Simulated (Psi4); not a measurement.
**r2SCAN/aug-cc-pVDZ run of COF2 (carbonyl fluoride)**

What is the vertical singlet–triplet gap of COF2 (carbonyl fluoride) at r2SCAN/aug-cc-pVDZ? 

The calculation is run with Psi4 1.11.

2 further runs of the same task are left out: 2 that didn't finish.

**What was measured.**

From NIST CCCBDB, for the gas: dipole moment 0.95 D.

The results are compared with them further down.

## 1. Starting point

COF2: 4 atoms, total charge 0, spin state singlet. As SMILES, `O=C(F)F`. The shape is that of a PBE0-D4/def2-TZVP optimisation.

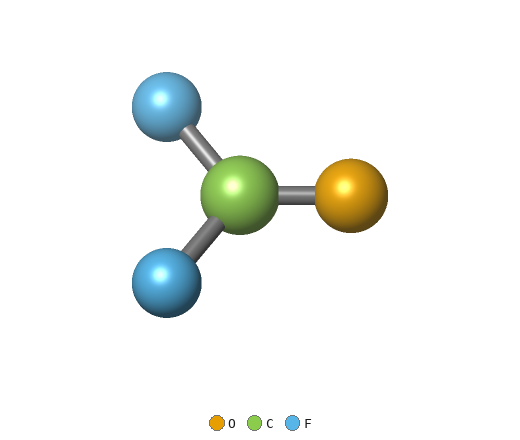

The structure, seen from a chosen angle (oxygen amber, carbon green, fluorine blue).

## 2. Energy and forces at r2SCAN/aug-cc-pVDZ

Input file input.in:

```
memory 2200 MB

molecule {
  0 1
  O     -2.34828707    -0.29744289     0.29084775
  C     -0.17353355    -0.02197751     0.02148619
  F      1.59774454    -1.56217990     0.80250999
  F      0.92405718     1.88160030    -1.11486282
  units bohr
  symmetry c1
}

set basis aug-cc-pVDZ
set puream true
set e_convergence 1e-09
set d_convergence 1e-08
set scf_type pk
set dft_radial_points 99
set dft_spherical_points 590

energy_value, wavefunction = gradient("r2scan", return_wfn=True)
oeprop(wavefunction, "MAYER_INDICES", "MULLIKEN_CHARGES", "LOWDIN_CHARGES", title="R2SCAN")
```

Launch:

```
$ psi4 -i input.in -o input.out -n 1
```

input.out:

```text
[...]
  Running in c1 symmetry.
[...]
  Nuclear repulsion =  120.136422958684221
[...]
  Multiplicity = 1
[...]
  Nalpha       = 16
  Nbeta        = 16
[...]
    Number of basis functions: 92
[...]
   @RKS iter   1:  -312.76382346146880   -7.44620e-02   7.30425e-03 ADIIS/DIIS
[...]
   @RKS iter  11:  -312.92521669996029   -3.41061e-13   7.41381e-09 DIIS
[...]
    Orbital Energies [Eh]
    ---------------------
    Doubly Occupied:
       1A    -24.595702     2A    -24.595694     3A    -19.025882
       4A    -10.313094     5A     -1.315238     6A     -1.243650
       7A     -1.089303     8A     -0.669624     9A     -0.598811
      10A     -0.549166    11A     -0.516430    12A     -0.450384
      13A     -0.443940    14A     -0.427890    15A     -0.378336
      16A     -0.328065
[...]
  @RKS Final Energy:  -312.92521669996029
   => Energetics <=
    Nuclear Repulsion Energy =            120.1364229586842214
    One-Electron Energy =                -670.5619757568313162
    Two-Electron Energy =                 272.2775743793113179
    DFT Exchange-Correlation Energy =     -34.7772382811245038
    Empirical Dispersion Energy =           0.0000000000000000
    VV10 Nonlocal Energy =                  0.0000000000000000
    Total Energy =                       -312.9252166999602878
[...]
 Multipole Moments:
 ------------------------------------------------------------------------------------
     Multipole            Electronic (a.u.)      Nuclear  (a.u.)        Total (a.u.)
 ------------------------------------------------------------------------------------
 L = 1.  Multiply by 2.5417464519 to convert [e a0] to [Debye]
 Dipole X            :          1.5769343           -1.1401014            0.4368330
 Dipole Y            :          0.1997482           -0.1444089            0.0553393
 Dipole Z            :         -0.1953195            0.1412094           -0.0541101
 Magnitude           :                                                    0.4436365
[...]
  -Total Gradient:
     Atom            X                  Y                   Z
    ------   -----------------  -----------------  -----------------
       1        0.025579426400     0.003239965081    -0.003168123470
       2       -0.003394235956    -0.000427618411     0.000418930697
       3       -0.013597972403     0.010992864678    -0.005524587143
       4       -0.008744854757    -0.013825205236     0.008293319507
[...]
  Mulliken Charges: (a.u.)
   Center  Symbol    Alpha    Beta     Spin     Total
       1     O     4.15681  4.15681  0.00000 -0.31362
       2     C     2.51817  2.51817  0.00000  0.96366
       3     F     4.66251  4.66251  0.00000 -0.32502
       4     F     4.66251  4.66251  0.00000 -0.32502
   Total alpha = 16.00000, Total beta = 16.00000, Total charge =  0.00000
  Lowdin Charges: (a.u.)
   Center  Symbol    Alpha    Beta     Spin     Total
       1     O     3.93171  3.93171  0.00000  0.13658
       2     C     3.23241  3.23241  0.00000 -0.46482
[...]
```

Run time: 79 s. Hardware: 1 thread of Intel Xeon at 2.50GHz (Skylake/Cascade Lake), shared host; peak memory 1.1 GiB.

## 3. The triplet at the same level

Input file job.json:

```json
{
 "schema_name": "qcschema_input",
 "schema_version": 1,
 "molecule": {
  "schema_name": "qcschema_molecule",
  "schema_version": 2,
  "symbols": ["O", "C", "F", "F"],
  "geometry": [-2.34828707, -0.29744289, 0.29084775, -0.17353355, -0.02197751, 0.02148619, 1.59774454, -1.5621799, 0.80250999, 0.92405718, 1.8816003, -1.11486282],
  "molecular_charge": 0,
  "molecular_multiplicity": 3,
  "fix_symmetry": "c1",
  "fix_com": true,
  "fix_orientation": true
 },
 "driver": "gradient",
 "model": {
  "method": "r2scan",
  "basis": "aug-cc-pVDZ"
 },
 "keywords": {
  "reference": "uks",
  "puream": true,
  "e_convergence": 1e-09,
  "d_convergence": 1e-08,
  "scf_type": "pk",
  "dft_radial_points": 99,
  "dft_spherical_points": 590,
  "maxiter": 100,
  "scf_properties": ["DIPOLE", "WIBERG_LOWDIN_INDICES", "QUADRUPOLE"]
 }
}
```

Launch:

```
$ psi4 --qcschema job.json -n 1 --memory 2200MB
```

stdout:

```text
[...]
  Running in c1 symmetry.
[...]
  Nuclear repulsion =  120.136422958684221
[...]
  Multiplicity = 3
[...]
  Nalpha       = 17
  Nbeta        = 15
[...]
    Number of basis functions: 92
[...]
   @UKS iter   1:  -312.46617190766005    2.23190e-01   7.06329e-03 ADIIS/DIIS
[...]
   @UKS iter  13:  -312.68239890889430   -6.08225e-12   7.77108e-09 DIIS
[...]
   @S^2 Observed:                2.008152045E+00
[...]
    Orbital Energies [Eh]
    ---------------------
    Alpha Occupied:
       1A    -24.577032     2A    -24.577024     3A    -19.113389
       4A    -10.216008     5A     -1.294695     6A     -1.222674
       7A     -1.159433     8A     -0.653598     9A     -0.598300
      10A     -0.553209    11A     -0.550399    12A     -0.455602
      13A     -0.453584    14A     -0.430995    15A     -0.415909
      16A     -0.401900    17A     -0.087417
    Alpha Virtual:
      18A     -0.004988    19A      0.059197    20A      0.059294
      21A      0.060411    22A      0.114159    23A      0.155364
      24A      0.164511    25A      0.178080    26A      0.202472
[...]
  @UKS Final Energy:  -312.68239890889430
   => Energetics <=
    Nuclear Repulsion Energy =            120.1364229586842214
    One-Electron Energy =                -670.5116184767698542
    Two-Electron Energy =                 272.5297168783423558
    DFT Exchange-Correlation Energy =     -34.8369202691510012
    Empirical Dispersion Energy =           0.0000000000000000
    VV10 Nonlocal Energy =                  0.0000000000000000
    Total Energy =                       -312.6823989088942994
[...]
 Multipole Moments:
 ------------------------------------------------------------------------------------
     Multipole            Electronic (a.u.)      Nuclear  (a.u.)        Total (a.u.)
 ------------------------------------------------------------------------------------
 L = 1.  Multiply by 2.5417464519 to convert [e a0] to [Debye]
 Dipole X            :         -2.9896213            2.8687176           -0.1209036
 Dipole Y            :         -0.3786835            0.3633754           -0.0153081
 Dipole Z            :          0.3704487           -0.3554763            0.0149723
 Magnitude           :                                                    0.1227852
 L = 2.  Multiply by 1.3450342976 to convert [e a0^2] to [Debye ang]
 Quadrupole XX       :        -90.8062330           74.9563242          -15.8499088
 Quadrupole XY       :          1.1412587           -1.2045899           -0.0633312
[...]
  -Total Gradient:
     Atom            X                  Y                   Z
    ------   -----------------  -----------------  -----------------
       1        0.272072411173     0.034462039673    -0.033698693659
       2       -0.260095390646    -0.032941943944     0.032213919857
       3       -0.015121557450     0.045337091109    -0.024916838190
       4        0.002916965585    -0.046886035749     0.026429811721
[...]
```

The result, in JSON:

```text
{
 "driver": "gradient",
 "model": {
  "method": "r2scan",
  "basis": "aug-cc-pVDZ"
 },
 "success": true,
 "return_result": [0.2720724111730609, 0.0344620396728063, -0.03369869365856129, -0.2600953906457478, -0.032941943943933086, 0.03221391985713927, -0.01512155744961613, 0.0453370911088741, -0.024916838189781187, 0.0029169655845615594, -0.04688603574902456, 0.026429811720933838],
 "properties": {
  "calcinfo_nbasis": 92,
  "calcinfo_nmo": 92,
  "calcinfo_nalpha": 17,
  "calcinfo_nbeta": 15,
  "calcinfo_natom": 4,
  "nuclear_repulsion_energy": 120.13642295868422,
  "return_energy": -312.6823989088943,
  "return_gradient": [0.2720724111730609, 0.0344620396728063, -0.03369869365856129, -0.2600953906457478, -0.032941943943933086, 0.03221391985713927, -0.01512155744961613, 0.0453370911088741, -0.024916838189781187, 0.0029169655845615594, -0.04688603574902456, 0.026429811720933838],
  "scf_one_electron_energy": -670.5116184767699,
  "scf_two_electron_energy": 272.52971687834236,
  "scf_xc_energy": -34.836920269151,
  "scf_dipole_moment": [-0.12090363356950506, -0.015308127494592316, 0.014972326375237821],
  "scf_total_energy": -312.6823989088943,
  "scf_total_gradient": [0.2720724111730609, 0.0344620396728063, -0.03369869365856129, -0.2600953906457478, -0.032941943943933086, 0.03221391985713927, -0.01512155744961613, 0.0453370911088741, -0.024916838189781187, 0.0029169655845615594, -0.04688603574902456, 0.026429811720933838],
  "scf_iterations": 13
 }
}
```

It took 1.9 min on 1 thread of Intel Xeon at 2.50GHz (Skylake/Cascade Lake), shared host; peak memory 1.1 GiB.

## 4. What came out

Level: r2SCAN/aug-cc-pVDZ.

| quantity | value |
| --- | --- |
| singlet: total energy | -312.92522 Eh |
| singlet: dipole moment | 1.13 D |
| singlet: HOMO energy | -8.93 eV |
| singlet: LUMO energy | -1.42 eV |
| singlet: HOMO–LUMO gap | 7.51 eV |
| singlet: largest force on an atom | 1.336 eV/Å |
| triplet: total energy | -312.68240 Eh |
| triplet: dipole moment | 0.31 D |
| triplet: HOMO energy (highest over α and β) | -2.38 eV |
| triplet: ⟨S²⟩ | 2.008 |
| triplet: largest force on an atom | 14.208 eV/Å |
| vertical energy of the triplet above the singlet | 6.607 eV |

In words: At this shape the triplet lies 6.61 eV (152 kcal/mol) above the singlet. The largest force (singlet) is 1.34 eV/Å: the shape isn't a stationary point for this species at this level. At r2SCAN/aug-cc-pVDZ: Experiment gives 0.95 D for the dipole moment (NIST CCCBDB), so the computed value is 0.18 D (19 %) too high.
